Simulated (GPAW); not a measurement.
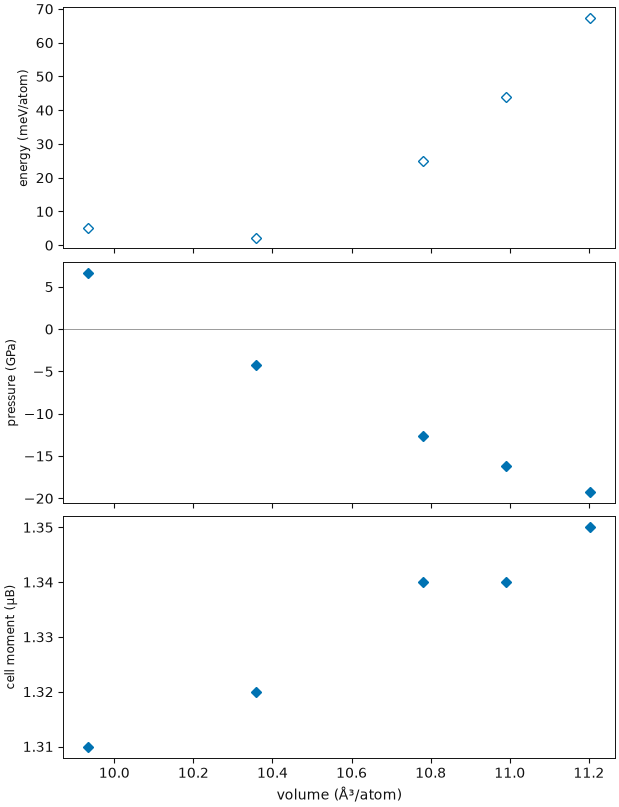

The figure shows the energy, pressure and cell moment against volume for Ni, space group P6_3/mmc (No. 194).

Structure:
```
CELL_PARAMETERS angstrom
2.44802 0.00000 0.00000
-1.22401 2.12005 0.00000
0.00000 0.00000 4.07281
ATOMIC_POSITIONS crystal
Ni 0.66667 0.33333 0.75000
Ni 0.33333 0.66667 0.25000
```

Calculation (GPAW 26.7.0): PAW DFT in plane waves, on a grid or in atomic orbitals, collinear spins; energies at scaled volumes of the given cell, shape and fractions fixed, counted from the fit's minimum, third-order Birch-Murnaghan fit. Level: LDA, collinear spin.

```tsv
setting	value
k mesh	8×8×5
occupations	Fermi–Dirac
smearing width	0.05 eV
potentials	GPAW PAW data sets (gpaw data 1.2.1)
wave cutoff	600 eV
program settings	basis pw
```

The points at volume 10.15 Å³/atom and 10.57 Å³/atom are left out of the plot. What values does the calculation give there?

| volume (Å³/atom) | energy (meV/atom) | pressure (GPa) | cell moment (μB) |
| --- | --- | --- | --- |
| 10.15 | 0.11 | 0.90 | 1.31 |
| 10.57 | 10.77 | −8.68 | 1.33 |

Caveats: coarse k mesh; nickel data set pressure off other codes; shape and atomic fractions are frozen while scaling, which makes layered, chain and framework solids too stiff.

Time and hardware: the LDA equation of state behind this (2 atoms in its input) took 3 min of wall time on one thread of Intel Xeon Platinum 8488C (Sapphire Rapids). The host was shared, so the time is rough.
